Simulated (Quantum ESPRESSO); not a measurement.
# Lattice vibrations of CsBr along high-symmetry lines

CsBr (space group Pm3̄m, No. 221), a = 4.138 Å. Frequencies computed with LDA in Quantum ESPRESSO by density-functional perturbation theory on 4 × 4 × 4 wavevectors (a plane-wave cutoff of 721 eV and 8 × 8 × 8 k-points), at the computed lattice constants. The density of states beside it is slightly smoothed.

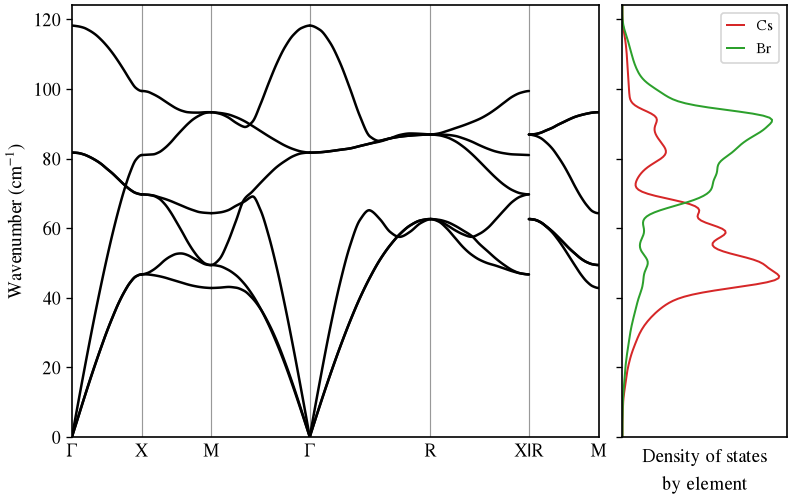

With two atoms in the primitive cell there are six branches, three of them acoustic. The highest frequency on these lines is 118 cm⁻¹, at Γ. In the lowest 30 % of the frequency range Cs has 69 % of the density of states, in the highest quarter Br has 81 %. Half of the modes lie below 68.0 cm⁻¹. The slopes of the acoustic branches next to Γ give speeds of sound towards X of 1.6 km/s for the two transverse waves and 2.7 km/s for the longitudinal one. With these modes the heat capacity at 300 K is 99 % of the Dulong–Petit value.

Measured cost of this study's runs, whether or not they are used above (LDA, CsBr, 2 atoms, k-mesh 8×8×8, cutoff 53 Ry), on shared hosts:

| program | run | q-mesh | hardware | wall time |
| --- | --- | --- | --- | --- |
| Quantum ESPRESSO's pw.x | SCF | – | 4 MPI ranks of Arm Neoverse V1 | 7.5 s |
| Quantum ESPRESSO's ph.x | phonons by linear response | 4×4×4 | 4 MPI ranks of Arm Neoverse V1 | 38 min |
| Quantum ESPRESSO's matdyn.x | phonon dispersion | 4×4×4 | 1 thread of Arm Neoverse V1 | 0.52 s |

Each time is that of one step. Some steps read the files of earlier runs, which need not all be listed here.

[This study's Quantum ESPRESSO runs used version 7.5.]
